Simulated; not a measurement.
# Neighbours in EuTiO₃, shell by shell

EuTiO₃, tetragonal, space group I4/mcm (No. 140), a = 5.366 Å and c = 7.781 Å. Cell and atoms were relaxed with LDA.

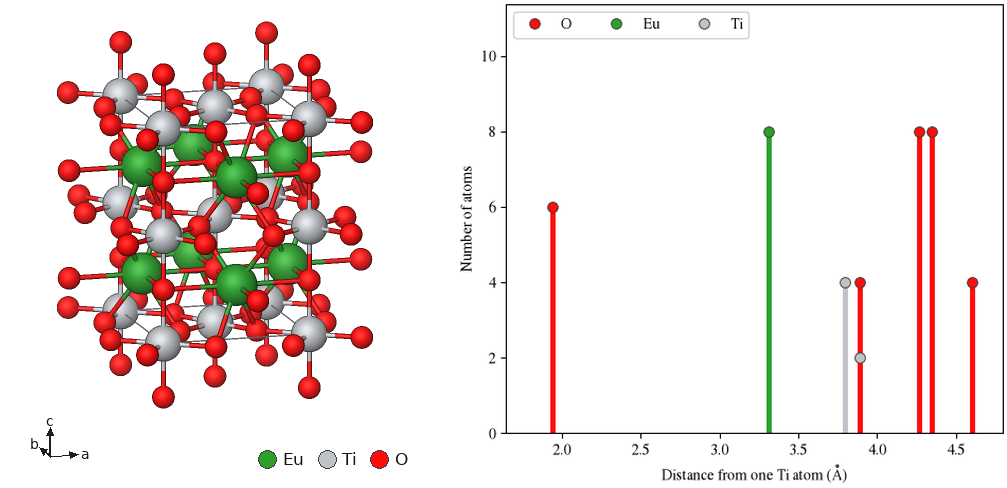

Counting outward from one Ti, the atoms come in shells: 6 O at 1.94 Å, 8 Eu at 3.31 Å, 4 Ti at 3.79 Å and 2 Ti at 3.89 Å. These are the distances at which a pair distribution function of the crystal peaks. The nearest other Ti atoms lie 3.79 Å away, 1.96 times as far as the first shell.

| distance (Å) | element | atoms |
| --- | --- | --- |
| 1.940 | O | 6 |
| 3.314 | Eu | 8 |
| 3.794 | Ti | 4 |
| 3.891 | Ti | 2 |
| 3.891 | O | 4 |
| 4.264 | O | 8 |
| 4.347 | O | 8 |
| 4.600 | O | 4 |

Run time: 87 s on 8 threads of Arm Neoverse V2, shared host (cell relaxation, LDA, spin-polarised, EuTiO3, 10 atoms, k-mesh 6×6×6, cutoff 420 eV).
